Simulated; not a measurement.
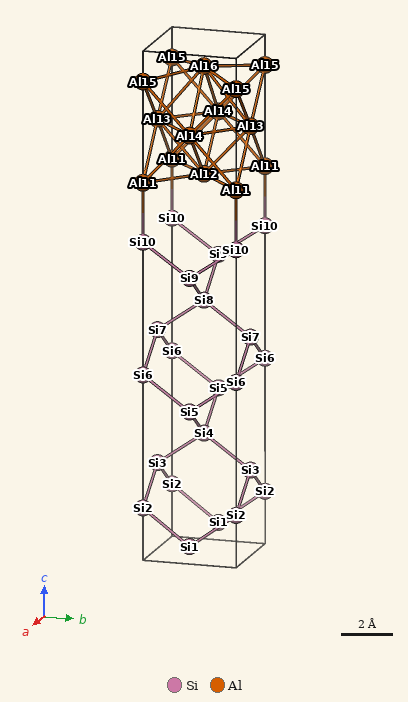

Figure 1. The structure (ball-and-stick view of the cell of the calculation, seen slightly off an axis; atoms are numbered from 1 in the order of the input).

**Single-point calculation, with input and output: Al3Si5**

The run: single-point calculation of Al3Si5 (interface cell, 16 atoms in the cell). Method and program: DFT, PBE, plane waves, PAW, no spin polarisation.

The structure derives from a Materials Project entry. Figures and captions count atoms from 1; the log counts them from 0 in places.

### The input
```yaml
crystal:
  lattice:
    - [3.8679403904, 0.0, 0.0]
    - [0.0, 3.8679403904, 0.0]
    - [0.0, 0.0, 20.9353638715]
  atoms:
    - { symbol: Si, position: [0.0013915782, 0.5, 0.034405635] }
    - { symbol: Si, position: [0.0008956669, 0.0, 0.1028337959] }
    - { symbol: Si, position: [-0.4991201655, 0.0, 0.1682017866] }
    - { symbol: Si, position: [-0.4992148735, -0.5, 0.2334808205] }
    - { symbol: Si, position: [-0.9992324713, -0.5, 0.2987544786] }
    - { symbol: Si, position: [-0.9993526892, -1.0, 0.3639968057] }
    - { symbol: Si, position: [-1.4993655959, -1.0, 0.4292786962] }
    - { symbol: Si, position: [-1.4996184909, -1.5, 0.4945220725] }
    - { symbol: Si, position: [-1.9996755219, -1.5, 0.5608340692] }
    - { symbol: Si, position: [-1.9986428009, -2.0, 0.6244761711] }
    - { symbol: Al, position: [-1.9982691482, -2.0, 0.7412930918] }
    - { symbol: Al, position: [-1.4980582414, -1.5, 0.7427214403] }
    - { symbol: Al, position: [-2.4982745323, -2.0, 0.8432816429] }
    - { symbol: Al, position: [-1.9983432099, -1.5, 0.841440079] }
    - { symbol: Al, position: [-2.9984311719, -2.0, 0.9400142945] }
    - { symbol: Al, position: [-2.4985109834, -1.5, 0.954098078] }
basis:
  ecutwfc: 420
kpoints:
  mp_grid: { grid: [9, 9, 2] }
hamiltonian:
  xc: pbe
scf:
  occupations: { method: gaussian, width: 0.1 }
  convergence: { dr2_threshold: 1.0e-08 }
output:
  forces: true
  eigenvalues: true
  stress: true
```

Hardware: 4 threads of Arm Neoverse V2, 128 GiB of memory available, shared host.

Launched with:
```bash
dft run input.yaml --threads 4 --pin off --max-ram 8192MiB --backend cpu --events-out ev --progress --plain --runs-dir out
```

### Output
```
Warning: output.stress: scf.convergence.dr2_threshold = 1e-8 eV is looser than the 1.6e-9 eV advised for a printed stress (1e-10 eV for each atom of the cell: 16). What an SCF threshold leaves in a stress goes as its square root, and in the free energy as the threshold itself, and one threshold admits the most on a small cell: of the crystals measured, under no hybrid functional and no lock of the moments, on runs that ended without the residual-converged pass, on stresses that held no estimate of that error, the worst erred by over 100 MPa in a component at 1e-7 eV an atom and by under 5 at 1e-10. Set scf.convergence.dr2_threshold to 1.6e-9 eV or tighter. The threshold is an SCF's pass mark: one that does not reach it within its budget of iterations ends unconverged, or closes short of it on a stop that the run arms, and scf.convergence.dr2_threshold's page says what that costs each kind of run
Engine: dft, aarch64-unknown-linux-gnu
Pseudopotentials: kind: paw
Pseudopotential: Si, paw, valence charge 4, recommended cutoff 420 eV (normal), Si.paw
Pseudopotential: Al, paw, valence charge 3, recommended cutoff 420 eV (normal), Al.paw
Functional definition: PBE
  parameter kappa = 0.804
  parameter beta = 0.06672455060314922
  exchange = pbe_x(kappa = kappa, mu = beta*pi^2/3)
  correlation = pbe_c(beta = beta)
Crystal: 16 atoms, lattice volume = 313.213 Å³
Basis set: ecut = 420 eV, 6189 PW (Γ), exchange–correlation on 54×54×288 points (8 copies of the dense FFT grid, shifted against one another)
Bands: 45, of which v1, the nominal top of the filled ones, is band 29 counted from 1 (28 counted from 0)
Symmetry: 2 space group operations
Space group: Pm (ITA 6), of the structure as read, at distance tolerance 6.8e-5 Å
k-points: 50 of 162 (time reversal used)
Non-local potential: Si, projectors of the file, l = 0: 2, l = 1: 2, l = 2: 2
Non-local potential: Al, projectors of the file, l = 0: 2, l = 1: 2, l = 2: 1
PAW form: soft (Blöchl's): semilocal exchange-correlation on the pseudo side does not see the compensation charge
PAW one-centre angular grid: Si, 110 points (default); XC on 64 Gauss nodes
PAW one-centre angular grid: Al, 110 points (default); XC on 64 Gauss nodes
Initial density: superposition of atomic densities (neutral atoms: chi_scale 0, normalization atom), corrected by the library's trained network
Initial wavefunctions: pseudopotential atomic-orbital guess
Functional: x = pbe(κ = 0.804, μ = 0.2195149727645171), c = pbe(β = 0.06672455060314922)
SCF iter   1: F=—  HF=-9580.861682 eV  |F-HF|=—  |Δ(HF+E_count)|=         —  Δρ=2.03e-3  dr2=9.39e-2  ethr=1.77e-3  ⟨swp⟩=7.5  Hψ=11904  notcnv=0  defer=21
preconditioner: auto → Kerker (q_TF=auto, 2.060 Å⁻¹)  [metal: Δε(μ)=0.017 eV  Ē_g=7.273 eV  σ=0.100 eV  W_gap=0.10  n_scr=48 (ndim 8)  ℏωp=16.0 eV  f_vac=0.000  D(μ)=5.22/eV (n_scr^D=30)]
SCF iter   2: F=—  HF=-9580.858329 eV  |F-HF|=—  |Δ(HF+E_count)|=   3.35e-3  Δρ=1.14e-3  dr2=2.80e-2  ethr=1.62e-4  ⟨swp⟩=1.0  Hψ=2651  notcnv=0  defer=29
SCF iter   3: F=—  HF=-9580.856518 eV  |F-HF|=—  |Δ(HF+E_count)|=   1.81e-3  Δρ=2.21e-4  dr2=1.31e-3  ethr=4.83e-5  ⟨swp⟩=1.5  Hψ=1918  notcnv=0  defer=29
SCF iter   4: F=—  HF=-9580.856540 eV  |F-HF|=—  |Δ(HF+E_count)|=   2.11e-5  Δρ=8.03e-5  dr2=2.24e-4  ethr=2.25e-6  ⟨swp⟩=2.1  Hψ=2369  notcnv=0  defer=29
SCF iter   5: F=—  HF=-9580.856543 eV  |F-HF|=—  |Δ(HF+E_count)|=   3.59e-6  Δρ=2.31e-5  dr2=1.90e-5  ethr=3.86e-7  ⟨swp⟩=1.0  Hψ=1805  notcnv=0  defer=29
SCF iter   6: F=—  HF=-9580.856587 eV  |F-HF|=—  |Δ(HF+E_count)|=   4.39e-5  Δρ=9.04e-6  dr2=4.92e-6  ethr=3.28e-8  ⟨swp⟩=2.0  Hψ=2599  notcnv=0  defer=29
SCF iter   7: F=—  HF=-9580.856508 eV  |F-HF|=—  |Δ(HF+E_count)|=   7.92e-5  Δρ=3.55e-6  dr2=3.00e-7  ethr=8.49e-9  ⟨swp⟩=1.0  Hψ=1928  notcnv=0  defer=29
SCF iter   8: F=—  HF=-9580.856508 eV  |F-HF|=—  |Δ(HF+E_count)|=   1.69e-8  Δρ=1.18e-6  dr2=4.49e-8  ethr=5.18e-10  ⟨swp⟩=2.5  Hψ=3029  notcnv=0  defer=29
SCF iter   9: F=-9580.856508 eV  HF=-9580.856508 eV  |F-HF|=4.51e-9  |Δ(HF+E_count)|=   2.77e-9  Δρ=3.64e-7  dr2=5.56e-9  ethr=1.72e-11  ⟨swp⟩=11.8  Hψ=10842  notcnv=0
SCF 1 converged in 9 iterations: F = -9580.856508 eV  dr2 = 5.56e-9
  greatest PAW one-centre occupation: 0.661 electrons in one spin orbital (limit 2), on the Si atom at site 9 (counted from 0), in its partial waves of l = 0
```

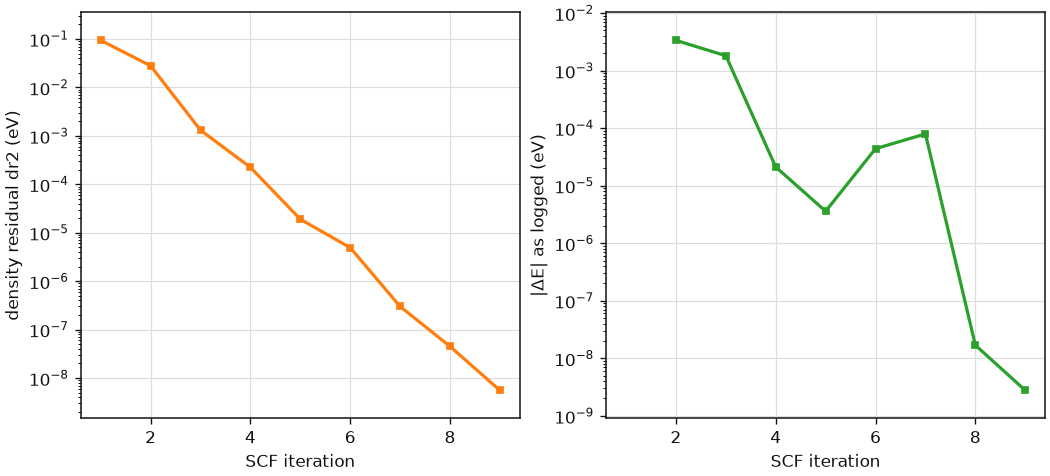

Figure 2. Convergence of the self-consistent field: density residual dr2 and size of the energy change against the SCF iteration. The residual falls at every step.

```
SCF converged after 9 iterations
Free energy (F): -9580.856508 eV
Harris-Foulkes:  -9580.856508 eV  (|F-HF|=4.51e-9)
Internal energy: -9580.829359 eV  (E = F + TS)
E sigma→0 (E₀):  -9580.842934 eV
Entropy (-TS):   -0.027149 eV (-1.697 meV/atom)
Fermi energy:    6.354338 eV
--- Per-component energies (eV) ---
  E_band       = 88.298841
  E_kinetic    = 533.339633
  E_local      = -320.362614  (includes V_loc(G=0)·N_el)
  E_nonlocal   = 321.702861
  E_hartree    = 118.137185
  E_xc         = -786.790002
  E_vxc        = -636.440811  (∫ρ·V_xc dr)
  E_paw        = -7931.287905  (= ΣΔE_a)
  E_vpaw       = -46.215553  (= ΣTr[D̂ρ^β])
  E_aug_tail   = 0.000052  (compensation charges beyond the density's cutoff)
  E_ewald      = -1515.568570
  E_smearing   = -0.027149  (= −TS)
  E_closure    = -0.000000  (closes the sum)
  Σ components = -9580.856508   (vs F -9580.856508, Δ=0.00e0)
--- Forces (eV/Å), atoms counted from 1 ---
  atom   1  Si     0.00009059     0.00000000     0.00346685
  atom   2  Si     0.00096557     0.00000000     0.00106940
  atom   3  Si    -0.00048607     0.00000000    -0.00322364
  atom   4  Si     0.00055407     0.00000000    -0.00038564
  atom   5  Si    -0.00062891     0.00000000     0.00040922
  atom   6  Si     0.00075397     0.00000000     0.00058278
  atom   7  Si    -0.00073297     0.00000000     0.00001908
  atom   8  Si     0.00026542     0.00000000     0.00048847
  atom   9  Si     0.00264659     0.00000000    -0.00012175
  atom  10  Si    -0.00203455     0.00000000     0.00545859
  atom  11  Al     0.00400078     0.00000000    -0.00881548
  atom  12  Al    -0.00512404     0.00000000    -0.00917663
  atom  13  Al    -0.00182195     0.00000000     0.00708216
  atom  14  Al     0.00262052     0.00000000     0.00884270
  atom  15  Al     0.00024765     0.00000000     0.00133398
  atom  16  Al    -0.00131392     0.00000000    -0.00704560
  max |Σ_I F_I| component: 1.55e-5 eV/Å
--- Stress (GPa, compression-positive) ---
        0.445306       0.000000       0.010542
        0.000000       0.361968       0.000000
        0.010542       0.000000       0.077937
  P = ⅓ Tr σ = 0.2951 GPa (2.951 kbar)
--- Band table (eV; the first three rows and the last of 50) ---
  k-point 0: bands = ["-5.5111", "-5.1158", "-4.6775", "-4.0889", "-3.7558", "-2.6119", "-2.1858", "-0.5884", "-0.2261", "1.8963", "1.9876", "3.4852", "3.5114", "3.8088", "3.9182", "4.1644", "4.2719", "4.3278", "4.5725", "4.7189", "4.7331", "4.9310", "5.2559", "5.7649", "5.8901", "6.0048", "6.1315", "6.4527", "6.4807", "6.8579", "6.9449", "7.1237", "7.1487", "7.3854", "7.5515", "7.6502", "7.8557", "8.2097", "8.3830", "8.4604", "8.7705", "9.1931", "9.2283", "9.2486", "9.3108"]
  k-point 1: bands = ["-5.5091", "-5.1326", "-4.5912", "-4.2901", "-3.4621", "-3.0089", "-1.6333", "-1.2820", "0.6077", "0.8691", "3.1423", "3.2156", "3.4877", "3.5124", "3.7909", "3.9078", "4.2369", "4.3885", "4.5392", "4.6282", "5.1505", "5.3904", "5.4050", "5.6025", "5.7526", "5.7618", "6.0305", "6.3381", "6.5810", "6.9018", "6.9551", "7.1162", "7.2711", "7.3098", "7.5236", "7.7845", "7.9810", "8.2105", "8.2800", "8.2837", "8.4970", "8.9792", "9.6577", "9.7255", "9.8955"]
  k-point 2: bands = ["-5.4059", "-5.0121", "-4.5689", "-3.9840", "-3.6536", "-2.5295", "-2.0946", "-0.5949", "-0.1815", "1.7143", "1.8200", "2.8903", "3.1799", "3.4466", "3.5567", "3.5941", "3.6824", "3.9955", "4.4200", "4.4483", "4.8052", "5.0144", "5.1821", "5.3178", "5.3940", "5.9240", "6.2108", "6.4860", "7.1330", "7.1986", "7.2098", "7.3777", "7.6046", "7.7792", "8.0882", "8.1127", "8.2403", "8.2659", "8.4577", "8.8452", "9.0051", "9.3293", "9.4642", "9.6049", "9.8943"]
  k-point 49: bands = ["-2.3214", "-2.1409", "-1.9285", "-1.7485", "-1.5867", "-1.4223", "-1.1865", "-0.9651", "-0.7850", "-0.7075", "-0.2662", "0.5751", "0.7790", "1.2282", "1.6611", "1.8256", "2.1268", "2.2834", "2.4300", "2.6946", "2.8531", "2.9255", "3.0791", "3.0912", "3.1736", "3.3080", "3.8721", "4.1917", "4.6164", "4.8847", "5.9367", "6.2083", "6.4513", "7.0168", "7.5094", "7.5689", "7.8026", "7.9376", "8.6040", "8.7343", "8.9953", "9.4226", "9.8536", "10.3128", "10.3960"]
```

### Results in brief

- outcome: converged
- electrons treated: 58
- free energy: −9580.8565 eV
- Fermi energy: 6.354 eV
- gap on the k-point mesh: none (metallic)
- largest force (length of the vector): 0.011 eV/Å
- wall time: 18 s (CPU time 70 s)
- peak memory: 0.91 GiB

### Remarks

Settings chosen away from the usual ones: scf.convergence.dr2_threshold set to 1e-08. The program warns: the SCF threshold is looser than advised for the printed stress.
